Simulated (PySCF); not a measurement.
Single-point calculation, with input and output: GaCl₂O (charge +1)

The run: single-point calculation of GaCl₂O, charge +1. Method and program: wB97M-V/aug-cc-pVDZ, RKS (PySCF 2.14.0).

The geometry is that of the parent species in another charge or spin state. The geometry comes from this level: PBE0-D4/def2-TZVP.

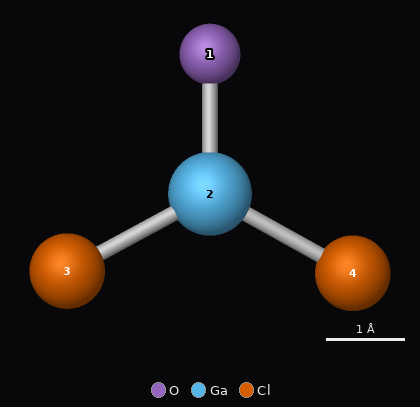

*The structure as given in the input (ball-and-stick view, seen at a tilt; atoms are numbered from 1 in the order of the input). Sticks mark near contacts.*

Bond lengths as drawn: Cl–Ga 2.11 Å and Ga–O 1.79 Å.

**Summary**

- outcome: converged
- total energy: −2919.857978 hartree
- basis functions: 113
- HOMO: −17.82 eV
- LUMO: −13.00 eV
- hardware: 1 thread of Intel Xeon @ 2.70GHz, 189 GiB of memory available, shared host
- wall time: 2.3 min
- peak memory: 0.63 GiB

**Remarks**

Also noted for this run: dipole of an ion depends on the origin.

**Input file (run.py)**
```python
from pyscf import gto, dft

molecule = gto.Mole()
molecule.atom = [
    ('O', (0.746300, 1.055700, 1.312100)),
    ('Ga', (0.035800, 0.016900, 0.034200)),
    ('Cl', (0.760400, -1.952900, -0.180900)),
    ('Cl', (-1.486800, 0.819800, -1.185700)),
]
molecule.charge = 1
molecule.spin = 0
molecule.basis = 'aug-cc-pvdz'
molecule.max_memory = 1860
molecule.verbose = 4
molecule.build()

mf = dft.RKS(molecule, xc='wb97m-v')
mf.grids.level = 5
mf.conv_tol = 1e-10
mf.nlcgrids.level = 1
mf.kernel()
if not mf.converged:
    mf = mf.newton().run(mf.mo_coeff, mf.mo_occ)

e_final = mf.e_tot
print('E = %.10f Eh' % e_final)
```

Launched with:
```bash
OMP_NUM_THREADS=1 python run.py
```

**Log**
```
PySCF version 2.14.0

[INPUT] num. atoms = 4
[INPUT] num. electrons = 72
[INPUT] charge = 1
[INPUT] spin (= nelec alpha-beta = 2S) = 0
[INPUT] symmetry False subgroup None
[INPUT] Mole.unit = angstrom
[INPUT] Symbol           X                Y                Z      unit          X                Y                Z       unit  Magmom
[INPUT]  1 O      0.746300000000   1.055700000000   1.312100000000 AA    1.410302606763   1.994983869703   2.479509648042 Bohr   0.0
[INPUT]  2 Ga     0.035800000000   0.016900000000   0.034200000000 AA    0.067652195259   0.031936371505   0.064628633460 Bohr   0.0
[INPUT]  3 Cl     0.760400000000  -1.952900000000  -0.180900000000 AA    1.436947745119  -3.690446148663  -0.341851455934 Bohr   0.0
[INPUT]  4 Cl    -1.486800000000   0.819800000000  -1.185700000000 AA   -2.809644802003   1.549197476918  -2.240648265897 Bohr   0.0

nuclear repulsion = 421.63295380013
number of shells = 33
number of NR pGTOs = 221
number of NR cGTOs = 113
basis = aug-cc-pvdz
ecp = {}

******** <class 'pyscf.dft.rks.RKS'> ********
method = RKS
initial guess = minao
damping factor = 0
level_shift factor = 0
DIIS = <class 'pyscf.scf.diis.CDIIS'>
diis_start_cycle = 1
diis_space = 8
diis_damp = 0
SCF conv_tol = 1e-10
SCF conv_tol_grad = None
SCF max_cycles = 50
direct_scf = True
direct_scf_tol = 1e-13
XC library pyscf.dft.libxc version 7.0.0
    S. Lehtola, C. Steigemann, M. J.T. Oliveira, and M. A.L. Marques.,  SoftwareX 7, 1–5 (2018)
XC functionals = wb97m-v
radial grids:
    Treutler-Ahlrichs [JCP 102, 346 (1995); DOI:10.1063/1.469408] (M4) radial grids

becke partition: Becke, JCP 88, 2547 (1988); DOI:10.1063/1.454033
pruning grids: <function nwchem_prune>
grids dens level: 5
symmetrized grids: False
atomic radii adjust function: <function treutler_atomic_radii_adjust>
** Following is NLC and NLC Grids **
NLC functional = wb97m-v
radial grids:
    Treutler-Ahlrichs [JCP 102, 346 (1995); DOI:10.1063/1.469408] (M4) radial grids

becke partition: Becke, JCP 88, 2547 (1988); DOI:10.1063/1.454033
pruning grids: <function nwchem_prune>
grids dens level: 1
symmetrized grids: False
atomic radii adjust function: <function treutler_atomic_radii_adjust>
small_rho_cutoff = 0
Set gradient conv threshold to 1e-05
Initial guess from minao.
tot grids = 174352
tot grids = 25232
init E= -2919.97566913324
  HOMO = -0.422184660667462  LUMO = -0.412150698750064  gap/eV = 0.27304
cycle= 1 E= -2919.75770853038  delta_E= 0.218  |g|= 0.53  |ddm|= 1.99
  HOMO = -0.653561988918124  LUMO = -0.571042270076728  gap/eV = 2.24548
cycle= 2 E= -2919.6401211602  delta_E= 0.118  |g|= 0.913  |ddm|= 1.28
  HOMO = -0.675074419927856  LUMO = -0.473401938320767  gap/eV = 5.48779
cycle= 3 E= -2919.83245830613  delta_E= -0.192  |g|= 0.318  |ddm|= 0.854
  HOMO = -0.659146997594448  LUMO = -0.493611311785585  gap/eV = 4.50446
cycle= 4 E= -2919.85733959718  delta_E= -0.0249  |g|= 0.0331  |ddm|= 0.271
  HOMO = -0.653342269554673  LUMO = -0.477888648883932  gap/eV = 4.77434
cycle= 5 E= -2919.85779348237  delta_E= -0.000454  |g|= 0.0124  |ddm|= 0.0566
  HOMO = -0.655888037748709  LUMO = -0.478091478205593  gap/eV = 4.83809
cycle= 6 E= -2919.85789393283  delta_E= -0.0001  |g|= 0.00396  |ddm|= 0.0211
  HOMO = -0.655249894343351  LUMO = -0.478095809921189  gap/eV = 4.82061
cycle= 7 E= -2919.8579346805  delta_E= -4.07e-05  |g|= 0.00215  |ddm|= 0.0167
  HOMO = -0.655115621879439  LUMO = -0.478303551600849  gap/eV = 4.81130
cycle= 8 E= -2919.8579579842  delta_E= -2.33e-05  |g|= 0.00182  |ddm|= 0.0149
  HOMO = -0.655054514564906  LUMO = -0.478138353177848  gap/eV = 4.81413
cycle= 9 E= -2919.85796892815  delta_E= -1.09e-05  |g|= 0.00171  |ddm|= 0.0107
  HOMO = -0.65501225453424  LUMO = -0.477847974113439  gap/eV = 4.82089
cycle= 10 E= -2919.8579762567  delta_E= -7.33e-06  |g|= 0.000721  |ddm|= 0.0124
  HOMO = -0.654997056935148  LUMO = -0.477747131789154  gap/eV = 4.82322
cycle= 11 E= -2919.857977486  delta_E= -1.23e-06  |g|= 0.000331  |ddm|= 0.006
  HOMO = -0.65499743361511  LUMO = -0.477719591888103  gap/eV = 4.82398
cycle= 12 E= -2919.85797757408  delta_E= -8.81e-08  |g|= 0.000144  |ddm|= 0.00141
  HOMO = -0.655000611777565  LUMO = -0.477698824559014  gap/eV = 4.82463
cycle= 13 E= -2919.85797758455  delta_E= -1.05e-08  |g|= 1.32e-05  |ddm|= 0.000551
  HOMO = -0.655003186580027  LUMO = -0.477699978859207  gap/eV = 4.82467
cycle= 14 E= -2919.85797758469  delta_E= -1.41e-10  |g|= 4.68e-06  |ddm|= 4.43e-05
  HOMO = -0.655003560628478  LUMO = -0.477699716480271  gap/eV = 4.82468
cycle= 15 E= -2919.85797758472  delta_E= -3.73e-11  |g|= 3.47e-06  |ddm|= 1.68e-05
  HOMO = -0.655003671871935  LUMO = -0.477698707248123  gap/eV = 4.82471
```

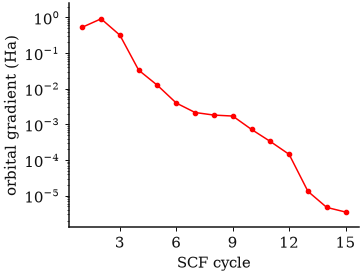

*Convergence of the self-consistent field: orbital gradient against the SCF cycle.*

The residual falls almost steadily, with no more than small rises.

```
Extra cycle  E= -2919.85797758472  delta_E= 4.55e-12  |g|= 6.55e-06  |ddm|= 7.96e-06
converged SCF energy = -2919.85797758472
E = -2919.8579775847 Eh
```

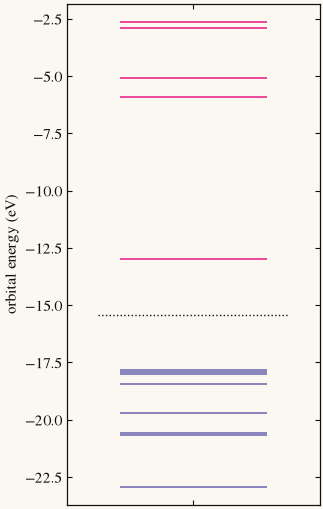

*Orbital energies near the frontier; the dotted line parts filled from empty levels, and levels within 0.02 eV of each other stand side by side.*

Highest filled −17.82 eV, lowest empty −13.00 eV, 4.82 eV apart.
